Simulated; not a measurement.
**SnO2 (P4_2/mnm): V_Sn, q = −1**

Aim: the structure, spin and electronic states of V_Sn in SnO2 (P4_2/mnm) with charge −1. The model is a cell of 72 host atoms with 1 Sn taken out.

Method: plane-wave PAW DFT, r2SCAN and PBEsol; relaxation and single points of a defect supercell at fixed charge in a uniform background.

### 1. Set-up

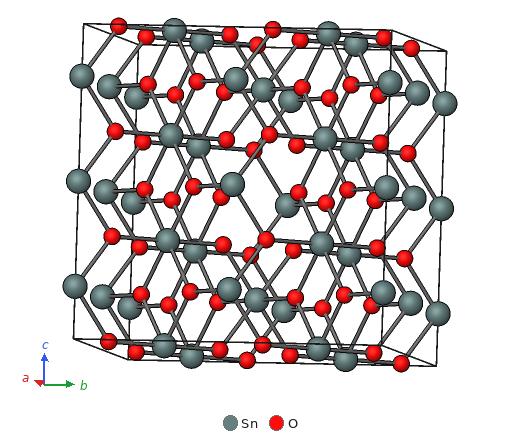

Start, viewed slightly off an axis; tin teal, oxygen red. Some periodic images of atoms are drawn too.

The cell holds 71 atoms: 23 Sn and 48 O. Its edges and angles: a = 9.516 Å, b = 9.516 Å, c = 9.602 Å, α = 90.0°, β = 90.0°, γ = 90.0°. It derives from SnO2 (space group P4_2/mnm). Nearest the centre at fractional (0.500, 0.500, 0.667): O70 at 2.06 Å, O18 at 2.06 Å, O45 at 2.07 Å, O28 at 2.07 Å, O51 at 2.07 Å, O34 at 2.07 Å, Sn62 at 3.20 Å, Sn56 at 3.20 Å. The cell carries charge −1.

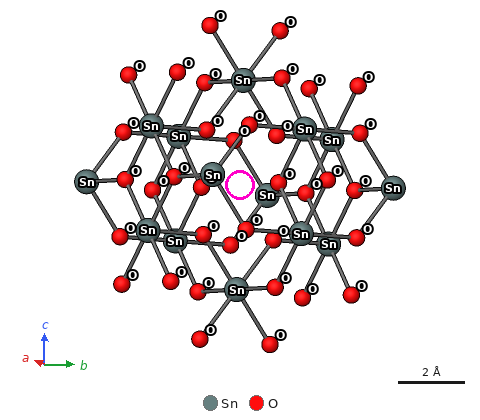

The atoms within 5 Å of the centre. A ring marks the centre wherever it is empty.

Known beforehand: the electronic dielectric constant, (4.60, 4.60, 4.91), and the static one, (13.48, 13.48, 10.42), from a response run on this crystal (DFPT, PBEsol) at that run's own cell.

The cell's shortest repeat is 9.5 Å.

The run is spin-polarised, with the moment locked to 1 μB.

### 2. Relaxing the atoms, r2SCAN

Each atom starts 0.05 Å or so off its site in a random direction: a symmetric start keeps its symmetry, and would miss off-centre moves and Jahn–Teller distortions. Forces are taken at one point at (¼, ¼, ¼). The cell holds 1 electron more than the neutral one, with a uniform background that keeps it neutral on the whole. The electron count is odd, so at least one spin is unpaired; this run locks the moment at 1 μB.

The input, qm1_M1.relax/input.yaml:

```yaml
crystal:
  lattice:
    - [9.51550307, 0.0, 0.0]
    - [0.0, 9.51550307, 0.0]
    - [0.0, 0.0, 9.60204439]
  atoms:
    - { symbol: Sn, position: [0.25, 0.25, 0.16666667] }
    - { symbol: Sn, position: [0.0, 0.0, 0.0] }
    - { symbol: O, position: [0.09702862, 0.40297138, 0.16666667] }
    - { symbol: O, position: [0.40297138, 0.09702862, 0.16666667] }
    - { symbol: O, position: [0.15297138, 0.15297138, 0.0] }
    - { symbol: O, position: [0.34702862, 0.34702862, 0.0] }
    - { symbol: Sn, position: [0.25, 0.25, 0.5] }
    - { symbol: Sn, position: [0.0, 0.0, 0.33333333] }
    - { symbol: O, position: [0.09702862, 0.40297138, 0.5] }
    - { symbol: O, position: [0.40297138, 0.09702862, 0.5] }
    - { symbol: O, position: [0.15297138, 0.15297138, 0.33333333] }
    - { symbol: O, position: [0.34702862, 0.34702862, 0.33333333] }
    - { symbol: Sn, position: [0.25, 0.25, 0.83333333] }
    - { symbol: Sn, position: [0.0, 0.0, 0.66666667] }
    - { symbol: O, position: [0.09702862, 0.40297138, 0.83333333] }
    - { symbol: O, position: [0.40297138, 0.09702862, 0.83333333] }
    - { symbol: O, position: [0.15297138, 0.15297138, 0.66666667] }
    - { symbol: O, position: [0.34702862, 0.34702862, 0.66666667] }
    - { symbol: Sn, position: [0.25, 0.75, 0.16666667] }
    - { symbol: Sn, position: [0.0, 0.5, 0.0] }
    - { symbol: O, position: [0.09702862, 0.90297138, 0.16666667] }
    - { symbol: O, position: [0.40297138, 0.59702862, 0.16666667] }
    - { symbol: O, position: [0.15297138, 0.65297138, 0.0] }
    - { symbol: O, position: [0.34702862, 0.84702862, 0.0] }
    - { symbol: Sn, position: [0.25, 0.75, 0.5] }
    - { symbol: Sn, position: [0.0, 0.5, 0.33333333] }
    - { symbol: O, position: [0.09702862, 0.90297138, 0.5] }
    - { symbol: O, position: [0.40297138, 0.59702862, 0.5] }
    - { symbol: O, position: [0.15297138, 0.65297138, 0.33333333] }
    - { symbol: O, position: [0.34702862, 0.84702862, 0.33333333] }
    - { symbol: Sn, position: [0.25, 0.75, 0.83333333] }
    - { symbol: Sn, position: [0.0, 0.5, 0.66666667] }
    - { symbol: O, position: [0.09702862, 0.90297138, 0.83333333] }
    - { symbol: O, position: [0.40297138, 0.59702862, 0.83333333] }
    - { symbol: O, position: [0.15297138, 0.65297138, 0.66666667] }
    - { symbol: O, position: [0.34702862, 0.84702862, 0.66666667] }
    - { symbol: Sn, position: [0.75, 0.25, 0.16666667] }
    - { symbol: Sn, position: [0.5, 0.0, 0.0] }
    - { symbol: O, position: [0.59702862, 0.40297138, 0.16666667] }
    - { symbol: O, position: [0.90297138, 0.09702862, 0.16666667] }
    - { symbol: O, position: [0.65297138, 0.15297138, 0.0] }
    - { symbol: O, position: [0.84702862, 0.34702862, 0.0] }
    - { symbol: Sn, position: [0.75, 0.25, 0.5] }
    - { symbol: Sn, position: [0.5, 0.0, 0.33333333] }
    - { symbol: O, position: [0.59702862, 0.40297138, 0.5] }
    - { symbol: O, position: [0.90297138, 0.09702862, 0.5] }
    - { symbol: O, position: [0.65297138, 0.15297138, 0.33333333] }
    - { symbol: O, position: [0.84702862, 0.34702862, 0.33333333] }
    - { symbol: Sn, position: [0.75, 0.25, 0.83333333] }
    - { symbol: Sn, position: [0.5, 0.0, 0.66666667] }
    - { symbol: O, position: [0.59702862, 0.40297138, 0.83333333] }
    - { symbol: O, position: [0.90297138, 0.09702862, 0.83333333] }
    - { symbol: O, position: [0.65297138, 0.15297138, 0.66666667] }
    - { symbol: O, position: [0.84702862, 0.34702862, 0.66666667] }
    - { symbol: Sn, position: [0.75, 0.75, 0.16666667] }
    - { symbol: Sn, position: [0.5, 0.5, 0.0] }
    - { symbol: O, position: [0.59702862, 0.90297138, 0.16666667] }
    - { symbol: O, position: [0.90297138, 0.59702862, 0.16666667] }
    - { symbol: O, position: [0.65297138, 0.65297138, 0.0] }
    - { symbol: O, position: [0.84702862, 0.84702862, 0.0] }
    - { symbol: Sn, position: [0.75, 0.75, 0.5] }
    - { symbol: Sn, position: [0.5, 0.5, 0.33333333] }
    - { symbol: O, position: [0.59702862, 0.90297138, 0.5] }
    - { symbol: O, position: [0.90297138, 0.59702862, 0.5] }
    - { symbol: O, position: [0.65297138, 0.65297138, 0.33333333] }
    - { symbol: O, position: [0.84702862, 0.84702862, 0.33333333] }
    - { symbol: Sn, position: [0.75, 0.75, 0.83333333] }
    - { symbol: O, position: [0.59702862, 0.90297138, 0.83333333] }
    - { symbol: O, position: [0.90297138, 0.59702862, 0.83333333] }
    - { symbol: O, position: [0.65297138, 0.65297138, 0.66666667] }
    - { symbol: O, position: [0.84702862, 0.84702862, 0.66666667] }
  host:
    repeats: [2, 2, 3]
    atoms:
      - { symbol: Sn, position: [0.5, 0.5, 0.5] }
      - { symbol: Sn, position: [0.0, 0.0, 0.0] }
      - { symbol: O, position: [0.19405723, 0.80594277, 0.5] }
      - { symbol: O, position: [0.80594277, 0.19405723, 0.5] }
      - { symbol: O, position: [0.30594277, 0.30594277, 0.0] }
      - { symbol: O, position: [0.69405723, 0.69405723, 0.0] }
total_charge: -1
basis:
  ecutwfc: 500
  xc_grid: 2
hamiltonian:
  xc: r2scan
  pseudopotentials: { kind: paw, paw: { folder: soft_1 } }
kpoints:
  mp_grid: { grid: [1, 1, 1], shift: [0.25, 0.25, 0.25] }
magnetization:
  spin_polarized: true
  initial_magnetization: 1
  spin_locking: { lock_magnetization: hard }
scf:
  occupations: { method: fixed }
  max_iter: 80
output:
  forces: true
  charged_corrections:
    epsilon: [4.6, 4.6, 4.91]
    static_epsilon: [13.48, 13.48, 10.42]
    defect_position: [0.5, 0.5, 0.666667]
relax:
  f_tol: 0.02
  max_steps: 80
  random_displacement: { amplitude: 0.05, seed: 7228 }
checkpoint:
  write: "../qm1_M1.relax.run"
  compress: false
  write_wavefunctions: true
  write_every: 100000
```

Started as:

```
> dft run input.yaml --threads 8 --pin off --max-ram 15073MiB --backend cpu --events-out ev --progress --plain --runs-dir out
```

Numbers of over 12 decimals in the logs are rounded to 6 here.

Output:

```text
[... repeated set-up lines and file paths are left out, and long positions are rounded to six places ...]
Warning: This run holds its total moment fixed (magnetization.spin_locking.lock_magnetization: hard) and mixes its density by anderson or broyden (scf.mixing.algorithm, typed or taken by auto). [...]
Engine: dft, aarch64-unknown-linux-gnu
Pseudopotentials: kind: paw
Pseudopotential: Sn, paw, valence charge 14, recommended cutoff 500 eV (meta_gga), soft_1/Sn.paw
Pseudopotential: O, paw, valence charge 6, recommended cutoff 500 eV (meta_gga), soft_1/O.paw
Functional definition: r2SCAN
  parameter k0 = 0.174
  parameter k1 = 0.065
  parameter a1 = 4.9479
  exchange = r2scan_x(k0 = k0, k1 = k1, a1 = a1)
  correlation = r2scan_c
Crystal: 71 atoms, lattice volume = 869.415 Å³
Basis set: ecut = 500 eV, 22119 PW (Γ), exchange–correlation on 144×144×144 points (8 copies of the dense FFT grid, shifted against one another)
Bands: 377, of which v1, the nominal top of the filled ones, is band 306 counted from 1 (305 counted from 0)
Symmetry: 1 space group operations
k-points: 1
Non-local potential: Sn, projectors of the file, l = 0: 2, l = 1: 2, l = 2: 2, l = 3: 1
Non-local potential: O, projectors of the file, l = 0: 2, l = 1: 2, l = 2: 1
PAW form: soft (Blöchl's): semilocal exchange-correlation on the pseudo side does not see the compensation charge
PAW frozen core: Sn, regenerated for the run's functional (the file was generated under x = pbe(κ = 0.804, μ = 0.219515), c = pbe(β = 0.066725))
PAW frozen core: O, regenerated for the run's functional (the file was generated under x = pbe(κ = 0.804, μ = 0.219515), c = pbe(β = 0.066725))
PAW one-centre angular grid: Sn, 590 points (default); XC on 160 Gauss nodes
PAW one-centre angular grid: O, 302 points (default); XC on 160 Gauss nodes
Initial density: superposition of atomic densities (chi_scale 0.1, normalization cell, long waves kept (reshape's long-wave potential 0.47 eV rms))
Starting moments: Σ|m| = 1 μB on 71 of 71 sites
Initial wavefunctions: pseudopotential atomic-orbital guess
Functional: x = r2scan, c = r2scan; τ floored in thin density (d = 2e-4 eV/Å³)
SCF iter   1: F=—  HF=-166169.309702 eV  |F-HF|=—  |Δ(HF+E_count)|=         —  Δρ=4.48e-2 (↑4.06e-2 ↓4.48e-2)  dr2=5.37e1  dr2_τ=1.54e0  dr2_m=3.14e-1  M=1.000 μB ∫|m|=1.079 μB  β_m=1.20  ethr=3.10e-3  ⟨swp⟩=4.0  Hψ=2416  notcnv=0  defer=138
preconditioner: auto → Resta (q_TF=auto, 2.573 Å⁻¹)  ε∞=3.2  [insulator: Δε(μ)=0.057 eV  Ē_g=20.755 eV  n_scr=250 (ndim 8)  ℏωp=31.1 eV  f_vac=0.004  ε∞_Penn≈3.2]
spin=Collinear: Resta preconditioning applied to the charge; magnetization (m = ρ↑ − ρ↓) channel mixes plain (no charge-response kernel on spin).
SCF iter   2: F=—  HF=-166167.054163 eV  |F-HF|=—  |Δ(HF+E_count)|=    2.26e0  Δρ=3.47e-2 (↑2.91e-2 ↓3.47e-2)  dr2=2.96e1  dr2_τ=4.29e-1  dr2_m=4.09e-1  M=1.000 μB ∫|m|=1.459 μB  β_m=1.20  ethr=3.10e-3  ⟨swp⟩=2.5  Hψ=1184  notcnv=0  defer=138  κ⁻¹=1.0e0(r=1)
SCF iter   3: F=—  HF=-166166.578779 eV  |F-HF|=—  |Δ(HF+E_count)|=   4.75e-1  Δρ=2.69e-2 (↑2.60e-2 ↓2.69e-2)  dr2=2.15e1  dr2_τ=2.74e-1  dr2_m=3.50e-1  M=1.000 μB ∫|m|=1.484 μB  β_m=1.20  ethr=3.10e-3  ⟨swp⟩=2.0  Hψ=975  notcnv=0  defer=139  κ⁻¹=1.9e-1(r=2)
SCF iter   4: F=—  HF=-166167.521262 eV  |F-HF|=—  |Δ(HF+E_count)|=   9.42e-1  Δρ=2.56e-2 (↑2.35e-2 ↓2.56e-2)  dr2=1.94e1  dr2_τ=3.03e-1  dr2_m=5.62e-1  M=1.000 μB ∫|m|=2.064 μB  β_m=1.20  ethr=3.10e-3  ⟨swp⟩=2.0  Hψ=646  notcnv=0  defer=139  κ⁻¹=1.3e-1(r=3)
SCF iter   5: F=—  HF=-166167.027285 eV  |F-HF|=—  |Δ(HF+E_count)|=   4.94e-1  Δρ=1.43e-2 (↑1.37e-2 ↓1.43e-2)  dr2=5.05e0  dr2_τ=5.93e-2  dr2_m=1.96e-1  M=1.000 μB ∫|m|=2.446 μB  β_m=1.20  ethr=3.10e-3  ⟨swp⟩=2.0  Hψ=826  notcnv=0  defer=139  κ⁻¹=1.5e-2(r=4)
SCF iter   6: F=—  HF=-166167.143346 eV  |F-HF|=—  |Δ(HF+E_count)|=   1.16e-1  Δρ=1.13e-2 (↑1.13e-2 ↓8.74e-3)  dr2=2.05e0  dr2_τ=4.47e-2  dr2_m=2.02e-1  M=1.000 μB ∫|m|=2.774 μB  β_m=1.20  ethr=8.27e-4  ⟨swp⟩=2.0  Hψ=921  notcnv=0  defer=139  κ⁻¹=1.4e-2(r=5)
SCF iter   7: F=—  HF=-166167.285287 eV  |F-HF|=—  |Δ(HF+E_count)|=   1.42e-1  Δρ=7.27e-3 (↑6.80e-3 ↓7.27e-3)  dr2=8.46e-1  dr2_τ=2.18e-2  dr2_m=8.59e-2  M=1.000 μB ∫|m|=2.945 μB  β_m=1.20  ethr=3.36e-4  ⟨swp⟩=2.5  Hψ=1111  notcnv=0  defer=139  κ⁻¹=7.5e-3(r=6)
SCF iter   8: F=—  HF=-166167.473904 eV  |F-HF|=—  |Δ(HF+E_count)|=   1.89e-1  Δρ=1.04e-2 (↑6.74e-3 ↓1.04e-2)  dr2=1.67e0  dr2_τ=3.02e-2  dr2_m=2.37e-1  M=1.000 μB ∫|m|=3.066 μB  β_m=1.20  ethr=1.39e-4  ⟨swp⟩=2.5  Hψ=970  notcnv=0  defer=139  κ⁻¹=3.2e-3(r=7)
SCF iter   9: F=—  HF=-166167.489823 eV  |F-HF|=—  |Δ(HF+E_count)|=   1.59e-2  Δρ=9.19e-3 (↑6.04e-3 ↓9.19e-3)  dr2=1.36e0  dr2_τ=2.13e-2  dr2_m=1.67e-1  M=1.000 μB ∫|m|=3.100 μB  β_m=1.20  ethr=1.39e-4  ⟨swp⟩=2.0  Hψ=778  notcnv=0  defer=139  κ⁻¹=1.5e-4(r=8)
SCF iter  10: F=—  HF=-166167.496179 eV  |F-HF|=—  |Δ(HF+E_count)|=   6.36e-3  Δρ=5.81e-3 (↑4.75e-3 ↓5.81e-3)  dr2=6.59e-1  dr2_τ=8.06e-3  dr2_m=4.13e-2  M=1.000 μB ∫|m|=3.138 μB  β_m=1.20  ethr=1.39e-4  ⟨swp⟩=2.0  Hψ=1017  notcnv=0  defer=139  κ⁻¹=1.6e-4(r=8)
[...]
relax step  14: F+E_penalty+E_count = -166170.00014641 eV  Δ(F+E_penalty+E_count) = -4.655e-4 eV  max|allowed force component| = 1.655e-2 eV/Å  Δτ_max = 0.0062 Å  (12 SCF iters, accepted)
NSCF: frozen V_eff on 1 k-points
the band table was solved once a step of the walk had ended and its energy, with any forces and stress, was formed, with the checks that follow a solve (3282 applications of the Hamiltonian). They found nothing against the state; [...]
iter 1 solved again at ethr=3.53e-12 eV; its pass at ethr=3.10e-3 eV (dr2=2.16e-8 eV) is discarded
SCF iter   1: F=—  HF=-166170.000146 eV  |F-HF|=—  |Δ(HF+E_count)|=         —  Δρ=1.08e-6 (↑1.07e-6 ↓1.08e-6)  dr2=2.14e-8  dr2_τ=4.27e-10  dr2_m=3.58e-10  M=1.000 μB ∫|m|=3.259 μB  β_m=1.20  ethr=3.53e-12  ⟨swp⟩=2.0  Hψ=2702  notcnv=0
SCF iter   2: F=-166170.000146 eV  HF=-166170.000146 eV  |F-HF|=9.14e-9  |Δ(HF+E_count)|=   8.44e-9  Δρ=7.95e-7 (↑7.89e-7 ↓7.95e-7)  dr2=1.28e-8  dr2_τ=1.75e-10  dr2_m=7.32e-11  M=1.000 μB ∫|m|=3.259 μB  ethr=3.50e-12  ⟨swp⟩=2.0  Hψ=1373  notcnv=0
SCF 15 converged in 2 iterations: F = -166170.000146 eV  dr2 = 1.28e-8
NSCF: frozen V_eff on 1 k-points
the band table was solved once a step of the walk had ended and its energy, with any forces and stress, was formed, with the checks that follow a solve (2421 applications of the Hamiltonian). They found nothing against the state; [...]
SCF converged after 2 iterations
Stability not checked: this state was not tested for a lower state beside it, because the mixer in use, unlike msr1, does not test its closes by its own steps (another_mixer; see scf.mixing.algorithm and scf.lower_state_search)
Magnetization: 1.0000 μB (306.0000 up, 305.0000 down)
Absolute magnetization: 3.2718 μB (∫|ρ↑−ρ↓|, with the PAW one-centre terms)
Spin contamination: 1.0178 ħ² per cell (⟨S²⟩ above its minimum at these occupations)
Per-site moments (μB) at R_I (Å): [(-7.789634555397533e-5, 0.850125), (3.3062266592235346e-7, 0.847184), (0.00469929, 0.850360), [... 68 left out ...]
Free energy (F): -166170.000146 eV
Harris-Foulkes:  -166170.000146 eV  (|F-HF|=9.14e-9)
Internal energy: -166170.000146 eV  (E = F + TS)
E sigma→0 (E₀):  -166170.000146 eV
Fermi energy:    8.692506 (↑ 8.628247, ↓ 8.692506) eV
--- Per-component energies (eV) ---
  E_band       = -2129.187661
  E_kinetic    = 12084.939476
  E_local      = -39132.293840  (includes V_loc(G=0)·N_el)
  E_nonlocal   = 5835.885980
  E_hartree    = 17745.140851
  E_xc         = -6044.123892
  E_vxc        = -6833.255924  (∫ρ·V_xc dr)
  E_paw        = -109119.962275  (= ΣΔE_a)
  E_vpaw       = -10004.545495  (= ΣTr[D̂ρ^β])
  E_aug_tail   = 0.014744  (compensation charges beyond the density's cutoff)
  E_vtau       = 429.786451  (kinetic-family band-sum trace: ∫τ·v_τ [+ j·A + Jᵃ·Aᵃ] dr)
  E_ewald      = -47554.980405
  E_core_change = 15.379213  (= ΣΔE_core)
  E_smearing   = -0.000000  (= −TS)
  E_closure    = -0.000000  (closes the sum)
  E_deformation_potential = -17.149594  (in the stress; not in F)
  Σ components = -166170.000146   (vs F -166170.000146, Δ=0.00e0)
--- Forces (eV/Å), atoms counted from 1 ---
  atom   1  Sn    -0.00111994     0.00233904    -0.00646841
  atom   2  Sn     0.00350244     0.00334203    -0.00422100
  [... 15 atoms left out ...]
  atom  18  O     -0.00164896    -0.00397883    -0.01468203
  [... 9 atoms left out ...]
  atom  28  O      0.00212745    -0.00247168     0.00345750
  [... 5 atoms left out ...]
  atom  34  O     -0.00151086    -0.00252525    -0.00667962
  atom  35  O     -0.00275013    -0.00124801    -0.00439976
  [... 9 atoms left out ...]
  atom  45  O      0.00819503     0.00266709     0.00045712
  [... 5 atoms left out ...]
  atom  51  O      0.00184971     0.00243191    -0.00503654
  [... 1 atom left out ...]
  atom  53  O      0.00057399     0.00139347    -0.00245951
  [... 2 atoms left out ...]
  atom  56  Sn    -0.00307888    -0.00018066     0.00202853
  [... 5 atoms left out ...]
  atom  62  Sn    -0.01173561     0.00314499    -0.01392957
  [... 7 atoms left out ...]
  atom  70  O     -0.00259592    -0.00321757    -0.00318278
  [... 1 atom left out ...]
  max |Σ_I F_I| component: 2.75e-3 eV/Å
--- Charged-cell corrections in eV (Makov–Payne, q = -1.000 e, ε = [13.480, 13.480, 10.420]) ---
  F (periodic)     = -166170.000146  (uncorrected; the corrections below are reported, never added to it)
  E_corr1          = +0.171879  (monopole, q²α_M/2ε̄L, of the cell on which ε is isotropic)
  F Makov-Payne    = -166169.828267  (F + E_corr1; no measured alignment; for a localised charge, not one spread in a band: unchecked)
  no potential alignment in this run, which stands beside a crystal: run the host's input off dft write-host-input, and read the two finished runs by dft place-levels (neither reads a slab, a wire or a sheet, whose cell leaves a vacuum)
--- Band table (eV) ---
  k-point 0 ↑: bands = ["-13.3036", "-13.2998", "-13.2331", "-13.2001", [... 369 left out ...] "20.3752", "20.4367", "20.4895", "20.5379"]
  k-point 0 ↓: bands = ["-13.3032", "-13.2937", "-13.2366", "-13.2174", [... 369 left out ...] "20.3835", "20.4565", "20.4993", "20.5391"]
--- Relaxed structure (14 steps of the walk, 11 accepted, 0 SCFs on fresh bases) ---
  F+E_penalty+E_count = -166170.00014641 eV   max|allowed force component| = 1.655e-2 eV/Å
  atoms:
    - { symbol: Sn, position: [0.250156, 0.250167, 0.166412] }
    - { symbol: Sn, position: [-0.002805, 0.005776, 8.797995292404723e-5] }
    [... 15 atoms left out ...]
    - { symbol: O, position: [0.344417, 0.344470, 0.666353] }
    [... 9 atoms left out ...]
    - { symbol: O, position: [0.401553, 0.604214, 0.491159] }
    [... 5 atoms left out ...]
    - { symbol: O, position: [0.410966, 0.619943, 0.849717] }
    - { symbol: O, position: [0.149308, 0.652197, 0.666694] }
    [... 9 atoms left out ...]
    - { symbol: O, position: [0.618097, 0.410284, 0.484600] }
    [... 5 atoms left out ...]
    - { symbol: O, position: [0.603166, 0.401636, 0.841544] }
    [... 1 atom left out ...]
    - { symbol: O, position: [0.652155, 0.149312, 0.666164] }
    [... 2 atoms left out ...]
    - { symbol: Sn, position: [0.507537, 0.492097, -0.002273] }
    [... 5 atoms left out ...]
    - { symbol: Sn, position: [0.492052, 0.507460, 0.335937] }
    [... 7 atoms left out ...]
    - { symbol: O, position: [0.649492, 0.650270, 0.666627] }
    [... 1 atom left out ...]
```

Elapsed: 9.1 min, on 8 threads of Arm Neoverse V2, shared host; peak memory 4.9 GiB.

(Continued in part 2 of 2.)

[Logs are printed without paths, hosts, clocks, repeated set-up lines and the standing remarks that a program may print on its own settings, such as how far it seeks lower states.]

[Hosts, paths, dates, database ids (printed as entryN), source tags and the programs' standing remarks are cut or masked in the printed files.]

[A defect's name tells the site on which it was built; relaxed atoms can leave that site.]

[For some hosts the program warned that the k-mesh of the response run may be too coarse for force constants and the static dielectric constant; such warnings are not shown here.]
